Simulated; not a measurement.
## Nudged elastic band, with input and output: C2H10F2Si

C2H10F2Si, computed with RKS PBE0-D4/def2-SVP.

Figures and captions count atoms from 1; the log counts them from 0 in places.

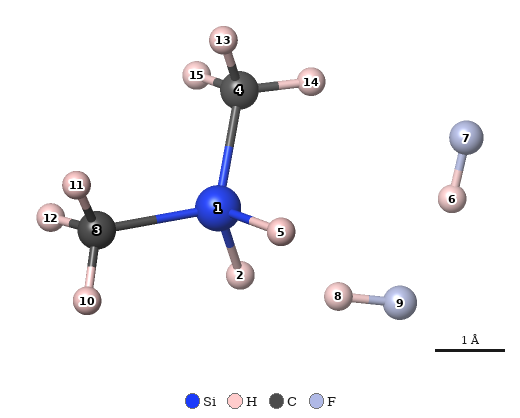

The input geometry (ball-and-stick view, seen at a tilt; atoms are numbered from 1 in the order of the input).

Input file
```yaml
crystal:
  periodic: [false, false, false]
  atoms:
    - {symbol: Si, position_ang: [-0.647076, -0.067358, -0.033041]}
    - {symbol: H, position_ang: [-0.144172, 0.254146, 1.358205]}
    - {symbol: C, position_ang: [-2.079918, -1.241217, 0.186985]}
    - {symbol: C, position_ang: [0.762051, -0.774793, -1.020158]}
    - {symbol: H, position_ang: [-1.107071, 1.229048, -0.598109]}
    - {symbol: H, position_ang: [2.341426, 2.189301, 0.305897]}
    - {symbol: F, position_ang: [2.745649, 2.030211, -0.520379]}
    - {symbol: H, position_ang: [0.742780, 1.454214, 1.612242]}
    - {symbol: F, position_ang: [1.369451, 2.150259, 1.713941]}
    - {symbol: H, position_ang: [-2.865830, -0.795325, 0.800053]}
    - {symbol: H, position_ang: [-2.512371, -1.495674, -0.784079]}
    - {symbol: H, position_ang: [-1.756167, -2.168094, 0.665865]}
    - {symbol: H, position_ang: [0.426417, -1.024867, -2.029974]}
    - {symbol: H, position_ang: [1.578704, -0.053638, -1.101719]}
    - {symbol: H, position_ang: [1.146327, -1.686113, -0.555729]}
basis:
  gaussian: {orbitals: def2-SVP}
hamiltonian: {xc: pbe0, dispersion: d4}
neb:
  images: 5
  climbing: true
  max_iterations: 40
  initial_path: idpp
  final_atoms:
    - {symbol: Si, position_ang: [-0.444985, 0.306412, -1.127059]}
    - {symbol: H, position_ang: [0.676431, -0.969101, 2.896690]}
    - {symbol: C, position_ang: [-1.799189, -0.197735, 0.030330]}
    - {symbol: C, position_ang: [1.031529, -0.808895, -1.082265]}
    - {symbol: H, position_ang: [-0.950283, 0.499337, -2.509984]}
    - {symbol: H, position_ang: [1.095424, 1.946752, 0.708877]}
    - {symbol: F, position_ang: [0.063259, 1.787651, -0.658024]}
    - {symbol: H, position_ang: [0.940687, -0.301508, 2.687398]}
    - {symbol: F, position_ang: [1.620367, 1.798295, 1.464750]}
    - {symbol: H, position_ang: [-2.620479, 0.522061, 0.013468]}
    - {symbol: H, position_ang: [-2.200132, -1.173496, -0.258019]}
    - {symbol: H, position_ang: [-1.426758, -0.274010, 1.054777]}
    - {symbol: H, position_ang: [0.755729, -1.818545, -1.399055]}
    - {symbol: H, position_ang: [1.816693, -0.448575, -1.750662]}
    - {symbol: H, position_ang: [1.441907, -0.868543, -0.071222]}
```

Run as:
```bash
dft run in.yaml --threads 8 --pin off --events-out ev --progress --plain --max-ram 19148MiB
```

Log
```
Functional definition: PBE0
  name "PBE0"
  cite "Adamo & Barone, J. Chem. Phys. 110, 6158 (1999) doi:10.1063/1.478522"
  cite "Perdew, Burke & Ernzerhof, Phys. Rev. Lett. 77, 3865 (1996) doi:10.1103/PhysRevLett.77.3865"
  parent pbe
  parameter a = 0.25
  parameter kappa = 0.804
  parameter beta = 0.06672455060314922
  exchange = (1 - a)*pbe_x(kappa = kappa, mu = beta*pi^2/3) + a*exact_x
  correlation = pbe_c(beta = beta)
1329 factors; integrals over basis functions are off by at most 3.9e-4 eV
mean field evaluation 1: about -15520.7718 eV, gradient 6.5e1 eV
mean field evaluation 2: about -15518.3802 eV, gradient 7.1e1 eV
mean field evaluation 4: about -15529.4721 eV, gradient 1.3e0 eV
mean field evaluation 8: about -15529.4861 eV, gradient 1.0e-2 eV
mean field -15529.48613059 eV, -570.6980890355 hartree, gradient 3.1e-5 eV, S^2 0.000000; 0 other end points of the search recorded, 0 dependent functions left out
the calculation of the forces begins
reference -15529.48615920 eV, -570.6980900869 hartree; 27, 27 occupied and 97, 97 virtual orbitals, 1329 factors
1328 factors; integrals over basis functions are off by at most 9.7e-4 eV
mean field evaluation 16: about -15520.3647 eV, gradient 6.8e1 eV
mean field -15530.45930768 eV, -570.7338526339 hartree, gradient 4.1e-5 eV, S^2 0.000000; 0 other end points of the search recorded, 0 dependent functions left out
[... from here on the field's lines of each further geometry are left out, up to the last ...]
WARN: NEB end point (image 0): max|allowed force component| = 2.661e-1 eV/Å (the criterion of neb.relax_end_points is 1.000e-2). That is over neb.f_tol: it is no minimum, so the barrier can be far off. Relax it first
WARN: NEB end point (image 6): max|allowed force component| = 6.571e-1 eV/Å (the criterion of neb.relax_end_points is 1.000e-2). That is over neb.f_tol: it is no minimum, so the barrier can be far off. Relax it first
NEB iter   1: max|band force component| = 3.950e0 eV/Å  barrier→ = 5.1024 eV  barrier← = 6.0903 eV  Δτ_max = 0.2000 Å  (184 SCF iters)
NEB iter   2: max|band force component| = 4.287e0 eV/Å  barrier→ = 3.2715 eV  barrier← = 4.2594 eV  Δτ_max = 0.1016 Å  (149 SCF iters)
NEB iter   3: max|band force component| = 1.862e0 eV/Å  barrier→ = 2.7502 eV  barrier← = 3.7381 eV  Δτ_max = 0.2000 Å  (144 SCF iters)
NEB iter   4: max|band force component| = 4.652e0 eV/Å  barrier→ = 2.0292 eV  barrier← = 3.0171 eV  Δτ_max = 0.1022 Å  (144 SCF iters)
NEB iter   5: max|band force component| = 1.761e0 eV/Å  barrier→ = 1.5067 eV  barrier← = 2.4946 eV  Δτ_max = 0.2000 Å  (136 SCF iters)
NEB iter   6: max|band force component| = 2.584e0 eV/Å  barrier→ = 1.0050 eV  barrier← = 1.9929 eV  Δτ_max = 0.1030 Å  (134 SCF iters)
NEB iter   7: max|band force component| = 7.226e-1 eV/Å  barrier→ = 0.6199 eV  barrier← = 1.6078 eV  Δτ_max = 0.2000 Å  (128 SCF iters)
NEB iter   8: max|band force component| = 8.332e-1 eV/Å  barrier→ = 0.4300 eV  barrier← = 1.4179 eV  Δτ_max = 0.1023 Å  (132 SCF iters)
NEB iter   9: max|band force component| = 5.082e-1 eV/Å  barrier→ = 0.3204 eV  barrier← = 1.3083 eV  Δτ_max = 0.1002 Å  (134 SCF iters)
NEB iter  10: max|band force component| = 9.081e-1 eV/Å  barrier→ = 0.3086 eV  barrier← = 1.2965 eV  Δτ_max = 0.0501 Å  (131 SCF iters)
NEB iter  11: max|band force component| = 4.353e-1 eV/Å  barrier→ = 0.2477 eV  barrier← = 1.2356 eV  CI = image 2  Δτ_max = 0.1003 Å  (131 SCF iters)
NEB iter  12: max|band force component| = 6.559e-1 eV/Å  barrier→ = 0.2662 eV  barrier← = 1.2541 eV  CI = image 2  Δτ_max = 0.1040 Å  (135 SCF iters)
NEB iter  13: max|band force component| = 7.017e-1 eV/Å  barrier→ = 0.2557 eV  barrier← = 1.2436 eV  CI = image 2  Δτ_max = 0.2000 Å  (132 SCF iters)
NEB iter  14: max|band force component| = 1.115e0 eV/Å  barrier→ = 0.2928 eV  barrier← = 1.2806 eV  CI = image 3  Δτ_max = 0.2000 Å  (123 SCF iters)
NEB iter  15: max|band force component| = 1.028e0 eV/Å  barrier→ = 0.3095 eV  barrier← = 1.2974 eV  CI = image 2  Δτ_max = 0.2000 Å  (129 SCF iters)
NEB iter  16: max|band force component| = 1.469e0 eV/Å  barrier→ = 0.4401 eV  barrier← = 1.4280 eV  CI = image 2  Δτ_max = 0.2000 Å  (128 SCF iters)
NEB iter  17: max|band force component| = 1.602e0 eV/Å  barrier→ = 0.7497 eV  barrier← = 1.7375 eV  CI = image 2  Δτ_max = 0.2000 Å  (136 SCF iters)
NEB iter  18: max|band force component| = 1.342e0 eV/Å  barrier→ = 0.9858 eV  barrier← = 1.9737 eV  CI = image 2  Δτ_max = 0.2000 Å  (136 SCF iters)
NEB iter  19: max|band force component| = 1.164e0 eV/Å  barrier→ = 1.3001 eV  barrier← = 2.2879 eV  CI = image 2  Δτ_max = 0.1000 Å  (136 SCF iters)
NEB iter  20: max|band force component| = 5.552e-1 eV/Å  barrier→ = 1.2091 eV  barrier← = 2.1970 eV  CI = image 2  Δτ_max = 0.1093 Å  (136 SCF iters)
NEB iter  21: max|band force component| = 1.577e-1 eV/Å  barrier→ = 1.1883 eV  barrier← = 2.1762 eV  CI = image 2  Δτ_max = 0.1171 Å  (136 SCF iters)
NEB iter  22: max|band force component| = 4.893e-1 eV/Å  barrier→ = 1.1828 eV  barrier← = 2.1707 eV  CI = image 2  Δτ_max = 0.0602 Å  (134 SCF iters)
NEB iter  23: max|band force component| = 1.455e-1 eV/Å  barrier→ = 1.1805 eV  barrier← = 2.1684 eV  CI = image 2  Δτ_max = 0.1177 Å  (134 SCF iters)
NEB iter  24: max|band force component| = 8.559e-2 eV/Å  barrier→ = 1.1783 eV  barrier← = 2.1662 eV  CI = image 2  Δτ_max = 0.1177 Å  (130 SCF iters)
NEB iter  25: max|band force component| = 7.507e-2 eV/Å  barrier→ = 1.1756 eV  barrier← = 2.1635 eV  CI = image 2  Δτ_max = 0.0589 Å  (134 SCF iters)
NEB iter  26: max|band force component| = 8.829e-2 eV/Å  barrier→ = 1.1727 eV  barrier← = 2.1606 eV  CI = image 2  Δτ_max = 0.0294 Å  (135 SCF iters)
NEB iter  27: max|band force component| = 7.340e-2 eV/Å  barrier→ = 1.1710 eV  barrier← = 2.1589 eV  CI = image 2  Δτ_max = 0.0589 Å  (139 SCF iters)
NEB iter  28: max|band force component| = 6.664e-2 eV/Å  barrier→ = 1.1679 eV  barrier← = 2.1558 eV  CI = image 2  Δτ_max = 0.0589 Å  (133 SCF iters)
NEB iter  29: max|band force component| = 7.017e-2 eV/Å  barrier→ = 1.1649 eV  barrier← = 2.1527 eV  CI = image 2  Δτ_max = 0.0294 Å  (133 SCF iters)
NEB iter  30: max|band force component| = 5.264e-2 eV/Å  barrier→ = 1.1634 eV  barrier← = 2.1513 eV  CI = image 2  Δτ_max = 0.0294 Å  (136 SCF iters)
NEB iter  31: max|band force component| = 5.063e-2 eV/Å  barrier→ = 1.1618 eV  barrier← = 2.1497 eV  CI = image 2  Δτ_max = 0.0294 Å  (137 SCF iters)
NEB iter  32: max|band force component| = 5.019e-2 eV/Å  barrier→ = 1.1603 eV  barrier← = 2.1482 eV  CI = image 2  Δτ_max = 0.0589 Å  (134 SCF iters)
the calculation of the forces begins
reference -15530.51636018 eV, -570.7359492746 hartree; 27, 27 occupied and 97, 97 virtual orbitals, 1327 factors
these checks for a lower state are left out or cut short: stability, starts, cluster_reference, orbital_swaps, neighbouring_geometries, increment
1331 factors; integrals over basis functions are off by at most 9.9e-4 eV
mean field -15528.33787718 eV, -570.6558915008 hartree, gradient 2.6e-6 eV, S^2 0.000000; 0 other end points of the search recorded, 0 dependent functions left out
the calculation of the forces begins
reference -15528.33790495 eV, -570.6558925213 hartree; 27, 27 occupied and 97, 97 virtual orbitals, 1331 factors
NEB iter  33: max|band force component| = 4.833e-2 eV/Å  barrier→ = 1.1571 eV  barrier← = 2.1450 eV  CI = image 2  CI's point: of a kind that is not told: the force calls were inconclusive, a negative curvature could not be distinguished from the path's own, the only one lies far off the path, or fixed occupations may fill a level only in part  Δτ_max = 0.0000 Å  (1011 SCF iters)
```

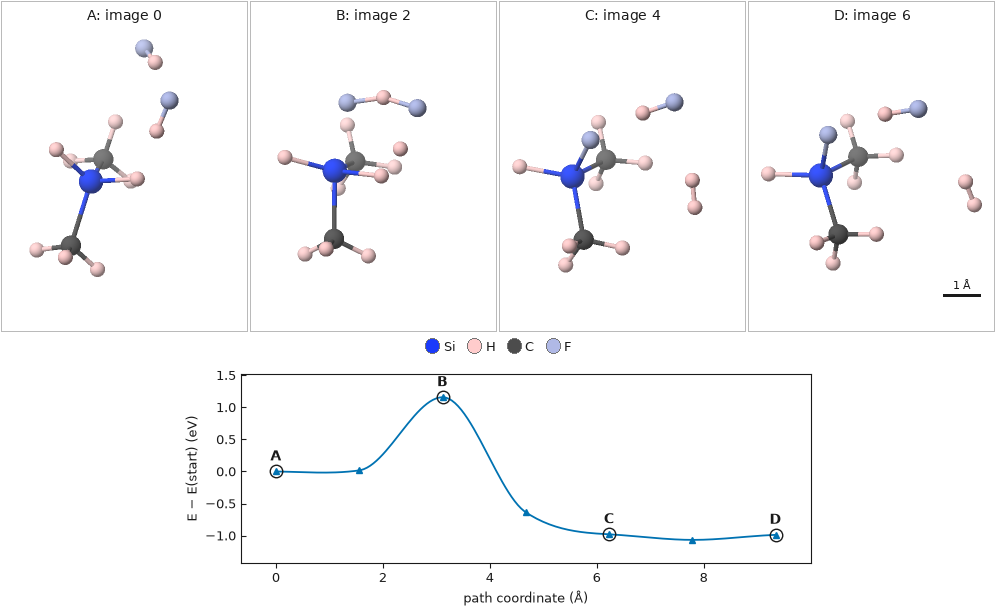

Images of the last band (counted from 0; ball-and-stick, seen at a tilt) above the energy along the path; the line is a cubic interpolation that uses the forces. The highest image is number 2, 1.157 eV above the start and 2.145 eV above the end (the climbing image); the end lies 0.988 eV below the start. The path is 9.35 Å long. The band converged in 33 iterations. The end points carry forces over 0.1 eV/Å, so they aren't fully relaxed minima and the barriers are approximate.

```
WARN: NEB end point (image 6): the path dips 0.078294 eV below it before the top, so the barrier from the dip is that much higher. The path crosses a lower well, or the end point is a saddle point, which neb.relax_end_points tests for
Total energy: -15528.52186382 eV, -570.6626528851 hartree
Atom 0 at    -0.276804     0.364154    -0.329367 Å, force     0.018624    -0.029942     0.014644 eV/Å
Atom 1 at    -0.175542     0.309203     1.371929 Å, force    -0.012515    -0.004232    -0.005919 eV/Å
Atom 2 at    -1.784600    -0.740682     0.022017 Å, force     0.000211     0.012972    -0.001143 eV/Å
Atom 3 at     0.958850    -0.757943    -1.171902 Å, force    -0.011191     0.001527     0.014068 eV/Å
Atom 4 at    -0.898392     1.500911    -1.066305 Å, force     0.004420     0.002693    -0.007563 eV/Å
Atom 5 at     1.544137     1.618287     1.059837 Å, force    -0.008106    -0.009081    -0.050888 eV/Å
Atom 6 at     1.147481     1.669178    -0.022340 Å, force    -0.024059     0.040830     0.004367 eV/Å
Atom 7 at     0.578587     0.665688     1.790358 Å, force     0.004526     0.016407     0.007050 eV/Å
Atom 8 at     1.592604     1.290982     2.123174 Å, force     0.012156    -0.036170     0.026887 eV/Å
Atom 9 at    -2.550092    -0.219636     0.619037 Å, force    -0.000715    -0.001104    -0.001903 eV/Å
Atom 10 at    -2.248165    -1.014178    -0.942259 Å, force    -0.000033     0.002193    -0.001353 eV/Å
Atom 11 at    -1.512832    -1.670043     0.547882 Å, force     0.000799     0.002174     0.002315 eV/Å
Atom 12 at     0.440603    -1.413747    -1.888610 Å, force     0.003818     0.000630     0.002441 eV/Å
Atom 13 at     1.744843    -0.192954    -1.689570 Å, force     0.004793    -0.001683    -0.003904 eV/Å
Atom 14 at     1.439521    -1.409119    -0.423879 Å, force     0.007271     0.002786     0.000900 eV/Å
Dipole moment:    -0.152960    -0.275654    -0.094598 e Å
```

The last band as extended XYZ (Å, eV, eV/Å)
```
15
Properties=species:S:1:pos:R:3:forces:R:3 image=0 energy=-15529.67890
Si   -0.6471   -0.0674   -0.0330    0.0594   0.0615   0.0896
H    -0.1442    0.2541    1.3582    0.0501   0.0157   0.0626
C    -2.0799   -1.2412    0.1870    0.1002   0.0888  -0.0352
C     0.7621   -0.7748   -1.0202   -0.0859   0.0557   0.0448
H    -1.1071    1.2290   -0.5981   -0.0327   0.1205  -0.0599
H     2.3414    2.1893    0.3059   -0.0357  -0.0380   0.0443
F     2.7456    2.0302   -0.5204   -0.0601  -0.0503  -0.0038
H     0.7428    1.4542    1.6122    0.0529   0.0598   0.0204
F     1.3695    2.1503    1.7139   -0.0301  -0.0599  -0.1005
H    -2.8658   -0.7953    0.8001   -0.2127   0.1203   0.1656
H    -2.5124   -1.4957   -0.7841   -0.1195  -0.0713  -0.2550
H    -1.7562   -2.1681    0.6659    0.0894  -0.2491   0.1281
H     0.4264   -1.0249   -2.0300   -0.0850  -0.0661  -0.2661
H     1.5787   -0.0536   -1.1017    0.2110   0.2558   0.0459
H     1.1463   -1.6861   -0.5557    0.0988  -0.2434   0.1193
15
Properties=species:S:1:pos:R:3:forces:R:3 image=1 energy=-15529.66201
Si   -0.4938    0.0450   -0.1941   -0.0174  -0.0258   0.0100
H    -0.0403    0.3233    1.2254   -0.0077  -0.0064  -0.0342
C    -2.0159   -1.0166    0.0566   -0.0287  -0.0265   0.0006
C     0.8631   -0.8489   -1.1222   -0.0034  -0.0028   0.0067
H    -0.8677    1.3455   -0.8178    0.0097  -0.0026   0.0275
H     1.8791    2.0543    0.6183    0.0314   0.0461  -0.0290
F     1.8052    2.0258   -0.3169    0.0606   0.0309  -0.0138
H     0.8838    1.1365    1.9592    0.0139   0.0441   0.0214
F     1.5653    1.7477    2.1901    0.0303  -0.0017   0.0123
H    -2.7629   -0.4778    0.6594   -0.0306  -0.0249  -0.0078
H    -2.4799   -1.2846   -0.9048   -0.0159  -0.0153  -0.0106
H    -1.7540   -1.9460    0.5852   -0.0333  -0.0312  -0.0076
H     0.4572   -1.3204   -2.0312    0.0074   0.0239  -0.0112
H     1.6541   -0.1414   -1.4061   -0.0018   0.0141   0.0381
H     1.3070   -1.6421   -0.5012   -0.0146  -0.0221  -0.0026
15
Properties=species:S:1:pos:R:3:forces:R:3 image=2 energy=-15528.52184
Si   -0.2768    0.3642   -0.3294    0.0186  -0.0299   0.0146
H    -0.1755    0.3092    1.3719   -0.0125  -0.0042  -0.0059
C    -1.7846   -0.7407    0.0220    0.0002   0.0130  -0.0011
C     0.9588   -0.7579   -1.1719   -0.0112   0.0015   0.0141
H    -0.8984    1.5009   -1.0663    0.0044   0.0027  -0.0076
H     1.5441    1.6183    1.0598   -0.0081  -0.0091  -0.0509
F     1.1475    1.6692   -0.0223   -0.0241   0.0408   0.0044
H     0.5786    0.6657    1.7904    0.0045   0.0164   0.0070
F     1.5926    1.2910    2.1232    0.0122  -0.0362   0.0269
H    -2.5501   -0.2196    0.6190   -0.0007  -0.0011  -0.0019
H    -2.2482   -1.0142   -0.9423    0.0000   0.0022  -0.0014
H    -1.5128   -1.6700    0.5479    0.0008   0.0022   0.0023
H     0.4406   -1.4137   -1.8886    0.0038   0.0006   0.0024
H     1.7448   -0.1930   -1.6896    0.0048  -0.0017  -0.0039
H     1.4395   -1.4091   -0.4239    0.0073   0.0028   0.0009
15
Properties=species:S:1:pos:R:3:forces:R:3 image=3 energy=-15530.31380
Si   -0.2962    0.4671   -0.7152   -0.0154   0.0327  -0.1902
H    -0.2556   -0.1768    1.9496   -0.0257  -0.1584   0.2457
C    -1.7147   -0.5584   -0.0465    0.0128   0.0623   0.0213
C     0.9990   -0.6881   -1.3707    0.0242   0.0062  -0.0527
H    -0.8833    1.4450   -1.6631   -0.0113  -0.0596  -0.2974
H     1.5629    1.5577    1.4966    0.0054   0.0258   0.1381
F     0.5595    1.5348    0.2350   -0.2619  -0.0387   0.0598
H     0.3640    0.1933    2.1871   -0.0893  -0.1381   0.1486
F     1.9650    1.4200    2.3297    0.2090   0.0792  -0.0118
H    -2.4432   -0.0318    0.5862    0.0469   0.0878   0.0151
H    -2.2507   -0.8651   -0.9647   -0.0039   0.0220   0.0343
H    -1.4023   -1.4819    0.4646    0.0619   0.0899   0.0311
H     0.5648   -1.3611   -2.1245    0.0417  -0.0346  -0.0633
H     1.8430   -0.1435   -1.8163    0.0273  -0.0191  -0.0596
H     1.3879   -1.3111   -0.5478   -0.0216   0.0425  -0.0189
15
Properties=species:S:1:pos:R:3:forces:R:3 image=4 energy=-15530.65787
Si   -0.3396    0.5966   -0.8733   -0.0132  -0.0038  -0.0049
H     0.0113   -1.0675    2.5188    0.0087  -0.0141   0.0170
C    -1.8024   -0.3172   -0.1789    0.0073   0.0132   0.0021
C     1.0424   -0.5237   -1.4105    0.0065   0.0040   0.0049
H    -0.7517    1.5363   -1.9544    0.0029  -0.0026  -0.0100
H     1.3898    1.4027    1.5512   -0.0083   0.0072   0.0042
F     0.2605    1.5838    0.3214   -0.0107   0.0066   0.0022
H     0.5461   -0.5245    2.5146    0.0007  -0.0102   0.0104
F     1.9959    1.1361    2.2078    0.0020  -0.0237  -0.0386
H    -2.5036    0.3721    0.3156   -0.0032   0.0053  -0.0090
H    -2.3451   -0.8264   -0.9915   -0.0021  -0.0061  -0.0006
H    -1.4894   -1.0756    0.5539   -0.0028   0.0102   0.0049
H     0.6866   -1.2188   -2.1882    0.0070   0.0027   0.0061
H     1.8874    0.0463   -1.8251    0.0031   0.0032   0.0041
H     1.4121   -1.1200   -0.5616    0.0022   0.0082   0.0072
15
Properties=species:S:1:pos:R:3:forces:R:3 image=5 energy=-15530.74508
Si   -0.3108    0.8067   -0.9005    0.0039  -0.0042   0.0002
H    -0.2018   -1.6878    2.8978    0.0025   0.0033   0.0026
C    -1.7200   -0.1322   -0.1362    0.0049   0.0108   0.0028
C     1.1162   -0.2642   -1.4199    0.0004   0.0002   0.0082
H    -0.7789    1.7193   -1.9821   -0.0008  -0.0009   0.0013
H     1.3085    1.0299    1.3455    0.0031  -0.0021   0.0062
F     0.2893    1.8227    0.2782   -0.0003   0.0030  -0.0028
H     0.3104   -1.1786    2.6541   -0.0007   0.0024   0.0047
F     1.7915    0.3367    1.7484   -0.0241  -0.0103  -0.0182
H    -2.4817    0.5557    0.2615   -0.0006  -0.0054   0.0010
H    -2.2040   -0.7751   -0.8889    0.0037  -0.0025   0.0017
H    -1.3659   -0.7718    0.6865    0.0041   0.0021   0.0031
H     0.7767   -1.1232   -2.0191    0.0021   0.0027  -0.0051
H     1.8520    0.3011   -2.0112    0.0017   0.0029   0.0006
H     1.6187   -0.6393   -0.5141    0.0001  -0.0020  -0.0061
15
Properties=species:S:1:pos:R:3:forces:R:3 image=6 energy=-15530.66679
Si   -0.3240    0.9078   -0.7956   -0.2638  -0.3640  -0.4969
H     0.3497   -2.4242    1.9463   -0.2312  -0.4270  -0.1170
C    -1.8073    0.0554   -0.0879    0.1334   0.0500  -0.0675
C     1.0142   -0.2486   -1.3414   -0.1265   0.0619   0.0306
H    -0.7013    1.8624   -1.8687   -0.0350   0.0672  -0.0971
H     1.2463    1.1205    1.6381    0.0000   0.0266   0.0189
F     0.3071    1.8403    0.3895    0.3610   0.4687   0.6571
H     0.7002   -1.7879    2.1239    0.2455   0.4885   0.1168
F     1.6944    0.5297    2.2030   -0.0820  -0.0740  -0.1102
H    -2.5414    0.7781    0.2752   -0.1951   0.1912   0.0988
H    -2.2901   -0.5609   -0.8515   -0.1315  -0.1611  -0.1908
H    -1.5224   -0.5954    0.7423    0.0810  -0.1691   0.2207
H     0.6538   -0.8951   -2.1464   -0.0842  -0.1709  -0.2083
H     1.8814    0.3014   -1.7134    0.2320   0.1439  -0.0978
H     1.3395   -0.8835   -0.5135    0.0965  -0.1321   0.2427
```

Key numbers

```json
{"quantity": "outcome", "value": "converged"}
{"quantity": "highest image above the start", "value": "1.157 eV"}
{"quantity": "highest image above the end", "value": "2.145 eV"}
{"quantity": "dipole moment (one image of the band)", "value": "1.58 D"}
{"quantity": "hardware", "value": "8 threads of Arm Neoverse N1, 23 GiB of memory available, shared host"}
{"quantity": "wall time", "value": "5.7 min (CPU time 39 min)"}
{"quantity": "peak memory", "value": "0.7 GiB"}
```
